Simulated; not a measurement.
**Si: one change and its effect**

System: Si (4 atoms in the cell).
Method of the first run: DFT PBE, scalar-relativistic, plane waves, PAW, no spin polarisation.

The structure derives from a Materials Project entry. Text and figures count atoms from 1; the logs count them from 0 in places.

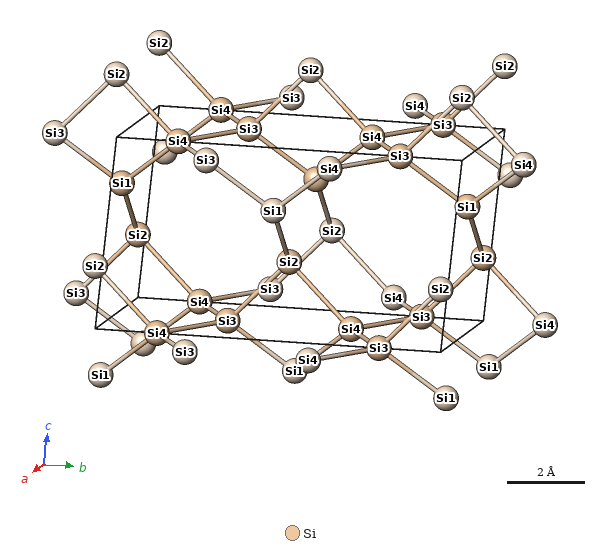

**Figure 1.** The structure as given in the input (ball-and-stick view of the cell 2 times as large as that of the calculation, set on its symmetry axes, seen slightly off an axis; neighbours outside the cell are drawn fainter; atoms are numbered from 1 in the order of the input).

## Input file, the first run
```yaml
crystal:
  lattice:
    - [-3.3457641741, 3.3457641741, 1.9305129928]
    - [3.3457641741, -3.3457641741, 1.9305129928]
    - [3.3457641741, 3.3457641741, -1.9305129928]
  atoms:
    - { symbol: Si, position: [0.2695679821, 0.2695679821, 0.28450812] }
    - { symbol: Si, position: [0.8213901169, 0.8213901169, 0.6427802337] }
    - { symbol: Si, position: [0.1786098831, 0.8213901169, 0.0] }
    - { symbol: Si, position: [0.8213901169, 0.1786098831, 0.0] }
basis:
  ecutwfc: 420
kpoints:
  mp_grid: { grid: [10, 10, 10] }
hamiltonian:
  xc: pbe
scf:
  occupations: { method: gaussian, width: 0.05 }
output:
  forces: true
  stress: true
  eigenvalues: true
```

Command:
```bash
dft run input.yaml --threads 1 --pin off --max-ram 2560MiB --backend cpu --events-out ev --progress --plain --runs-dir out
```

Hardware: 1 thread of Intel Xeon @ 2.90GHz (Ice Lake), 192 GiB of memory available, shared host.

## Output, shortened to warnings, some set-up lines, iterations and results (the first run)
```
Basis set: ecut = 420 eV, 1695 PW (Γ), exchange–correlation on 72×72×72 points (8 copies of the dense FFT grid, shifted against one another)
Symmetry: 2 space group operations
k-points: 282 of 1000 (time reversal used)
Initial density: superposition of atomic densities (neutral atoms: chi_scale 0, normalization atom), corrected by the library's trained network
[...]
SCF iter   1: F=—  HF=-2541.603536 eV  |F-HF|=—  |Δ(HF+E_count)|=         —  Δρ=2.26e-3  dr2=7.91e-3  ethr=1.77e-3  ⟨swp⟩=6.3  Hψ=25800  notcnv=0
SCF iter   2: F=—  HF=-2541.603121 eV  |F-HF|=—  |Δ(HF+E_count)|=   4.15e-4  Δρ=1.38e-3  dr2=3.21e-3  ethr=4.94e-5  ⟨swp⟩=1.4  Hψ=6412  notcnv=0
SCF iter   3: F=—  HF=-2541.602460 eV  |F-HF|=—  |Δ(HF+E_count)|=   6.61e-4  Δρ=2.71e-4  dr2=1.30e-4  ethr=2.01e-5  ⟨swp⟩=2.7  Hψ=5484  notcnv=0
SCF iter   4: F=—  HF=-2541.602460 eV  |F-HF|=—  |Δ(HF+E_count)|=   1.92e-8  Δρ=1.32e-4  dr2=3.70e-5  ethr=8.09e-7  ⟨swp⟩=1.4  Hψ=3987  notcnv=0
SCF iter   5: F=—  HF=-2541.602485 eV  |F-HF|=—  |Δ(HF+E_count)|=   2.55e-5  Δρ=4.33e-5  dr2=4.36e-6  ethr=2.31e-7  ⟨swp⟩=2.6  Hψ=5723  notcnv=0
SCF iter   6: F=—  HF=-2541.602488 eV  |F-HF|=—  |Δ(HF+E_count)|=   3.20e-6  Δρ=1.69e-5  dr2=6.46e-7  ethr=2.72e-8  ⟨swp⟩=2.5  Hψ=5504  notcnv=0
SCF iter   7: F=-2541.602489 eV  HF=-2541.602488 eV  |F-HF|=1.32e-8  |Δ(HF+E_count)|=   3.27e-7  Δρ=3.49e-6  dr2=1.75e-8  ethr=6.25e-10  ⟨swp⟩=6.5  Hψ=18987  notcnv=0
SCF 1 converged in 7 iterations: F = -2541.602489 eV  dr2 = 1.75e-8
SCF converged after 7 iterations
Free energy (F): -2541.602489 eV
Harris-Foulkes:  -2541.602488 eV  (|F-HF|=1.32e-8)
Internal energy: -2541.601278 eV  (E = F + TS)
E sigma→0 (E₀):  -2541.601883 eV
Entropy (-TS):   -0.001210 eV (-0.303 meV/atom)
Fermi energy:    5.740544 eV
--- Per-component energies (eV) ---
  E_band       = 6.428900
  E_kinetic    = 161.314679
  E_local      = -152.430609  (includes V_loc(G=0)·N_el)
  E_nonlocal   = 104.809272
  E_hartree    = 44.448294
  E_xc         = -220.456075
  E_vxc        = -186.458698  (∫ρ·V_xc dr)
  E_paw        = -2050.957636  (= ΣΔE_a)
  E_vpaw       = -9.701494  (= ΣTr[D̂ρ^β])
  E_aug_tail   = 0.000026  (compensation charges beyond the density's cutoff)
  E_ewald      = -428.329229
  E_smearing   = -0.001210  (= −TS)
  E_closure    = -0.000000  (closes the sum)
  Σ components = -2541.602489   (vs F -2541.602489, Δ=0.00e0)
--- Forces (eV/Å), atoms counted from 1 ---
  atom   1  Si     1.41219008     1.41219008    -1.63145339
  atom   2  Si     0.20121025     0.20121025     1.81906232
  atom   3  Si    -1.37068705    -0.24270195    -0.09379454
  atom   4  Si    -0.24270195    -1.37068705    -0.09379454
  max |Σ_I F_I| component: 1.99e-5 eV/Å
--- Stress (GPa, compression-positive) ---
        6.077642      -1.570970       3.475064
       -1.570970       6.077642       3.475064
        3.475064       3.475064      -0.702930
  P = ⅓ Tr σ = 3.8175 GPa (38.175 kbar)
```

The second run used a changed input.

## The two runs side by side

| quantity | the first run | the second run |
| --- | --- | --- |
| outcome | converged | converged |
| free energy per atom (eV) | −635.4006 | −635.5980 |
| gap on the mesh (eV) | 0.00 | 0.00 |
| pressure (GPa) | 3.82 | 1.59 |
| largest force (eV/Å) | 2.579 | 2.496 |
| SCF iterations | 7 | 6 |
| irreducible k-points | 282 | 282 |
| plane waves at Γ | 1695 | 1695 |
| wall time (shared host) | 26 s | 26 s |

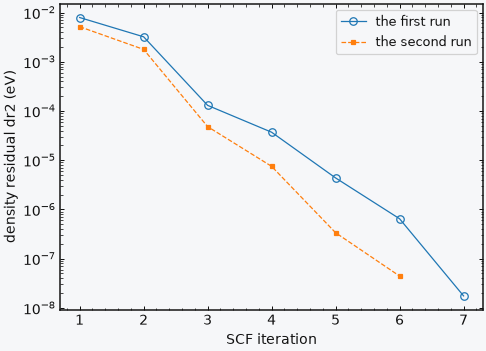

**Figure 2.** Convergence of the two runs: density residual dr2 against the SCF iteration. The first run takes 7 iterations in all, and the second run takes 6.

Which change of the input explains these differences?

The change (lines with − go, lines with + come):
```diff
-    - { symbol: Si, position: [0.2695679821, 0.2695679821, 0.28450812] }
+    - { symbol: Si, position: [0.2240889326, 0.2240889326, 0.3208639431] }
```

With the same functional and potentials, the second run lies 197.4 meV per atom lower. The pressure goes from 3.82 to 1.59 GPa. The largest force goes from 2.579 to 2.496 eV/Å. The SCF takes 6 iterations against 7.

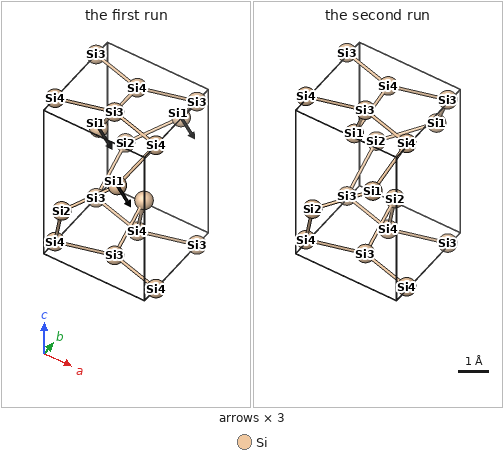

**Figure 3.** The two input geometries at one scale (ball-and-stick view of the cell 2 times as large as that of the calculation, set on its symmetry axes, seen slightly off an axis). The black arrows on the first give the shifts of the atoms relative to the cell, magnified 3 times. The atom that moves furthest is Si1 (0.30 Å). The cell stays as it was. Among the contacts that change: Si1–Si3 2.216 → 2.285 Å, Si1–Si2 2.224 → 2.271 Å.

## Output, shortened to warnings, some set-up lines, iterations and results (the second run)
```
Basis set: ecut = 420 eV, 1695 PW (Γ), exchange–correlation on 72×72×72 points (8 copies of the dense FFT grid, shifted against one another)
Symmetry: 2 space group operations
k-points: 282 of 1000 (time reversal used)
Initial density: superposition of atomic densities (neutral atoms: chi_scale 0, normalization atom), corrected by the library's trained network
[...]
SCF iter   1: F=—  HF=-2542.392312 eV  |F-HF|=—  |Δ(HF+E_count)|=         —  Δρ=1.89e-3  dr2=5.15e-3  ethr=1.77e-3  ⟨swp⟩=6.3  Hψ=25314  notcnv=0
SCF iter   2: F=—  HF=-2542.392249 eV  |F-HF|=—  |Δ(HF+E_count)|=   6.28e-5  Δρ=1.14e-3  dr2=1.78e-3  ethr=3.22e-5  ⟨swp⟩=1.8  Hψ=6524  notcnv=0
SCF iter   3: F=—  HF=-2542.392098 eV  |F-HF|=—  |Δ(HF+E_count)|=   1.51e-4  Δρ=1.84e-4  dr2=4.81e-5  ethr=1.12e-5  ⟨swp⟩=2.5  Hψ=5362  notcnv=0
SCF iter   4: F=—  HF=-2542.392140 eV  |F-HF|=—  |Δ(HF+E_count)|=   4.14e-5  Δρ=7.81e-5  dr2=7.50e-6  ethr=3.01e-7  ⟨swp⟩=2.7  Hψ=5613  notcnv=0
SCF iter   5: F=—  HF=-2542.392149 eV  |F-HF|=—  |Δ(HF+E_count)|=   9.60e-6  Δρ=1.52e-5  dr2=3.36e-7  ethr=4.69e-8  ⟨swp⟩=2.1  Hψ=5535  notcnv=0
SCF iter   6: F=-2542.392150 eV  HF=-2542.392150 eV  |F-HF|=4.46e-8  |Δ(HF+E_count)|=   5.61e-7  Δρ=4.83e-6  dr2=4.43e-8  ethr=6.25e-10  ⟨swp⟩=6.9  Hψ=18587  notcnv=0
SCF 1 converged in 6 iterations: F = -2542.392150 eV  dr2 = 4.43e-8
SCF converged after 6 iterations
Free energy (F): -2542.392150 eV
Harris-Foulkes:  -2542.392150 eV  (|F-HF|=4.46e-8)
Internal energy: -2542.391878 eV  (E = F + TS)
E sigma→0 (E₀):  -2542.392014 eV
Entropy (-TS):   -0.000272 eV (-0.068 meV/atom)
Fermi energy:    5.799007 eV
--- Per-component energies (eV) ---
  E_band       = 7.369215
  E_kinetic    = 160.577140
  E_local      = -145.905458  (includes V_loc(G=0)·N_el)
  E_nonlocal   = 104.047038
  E_hartree    = 42.293465
  E_xc         = -220.215833
  E_vxc        = -186.189149  (∫ρ·V_xc dr)
  E_paw        = -2050.973601  (= ΣΔE_a)
  E_vpaw       = -9.745466  (= ΣTr[D̂ρ^β])
  E_aug_tail   = 0.000025  (compensation charges beyond the density's cutoff)
  E_ewald      = -432.214653
  E_smearing   = -0.000272  (= −TS)
  E_closure    = 0.000000  (closes the sum)
  Σ components = -2542.392150   (vs F -2542.392150, Δ=0.00e0)
--- Forces (eV/Å), atoms counted from 1 ---
  atom   1  Si     1.21393201     1.21393201    -1.81179290
  atom   2  Si    -0.26820758    -0.26820758     1.72263517
  atom   3  Si    -0.82096458    -0.12476245     0.04458147
  atom   4  Si    -0.12476245    -0.82096458     0.04458147
  max |Σ_I F_I| component: 5.21e-6 eV/Å
--- Stress (GPa, compression-positive) ---
        2.863373      -0.899334       2.391269
       -0.899334       2.863373       2.391269
        2.391270       2.391270      -0.961377
  P = ⅓ Tr σ = 1.5885 GPa (15.885 kbar)
```
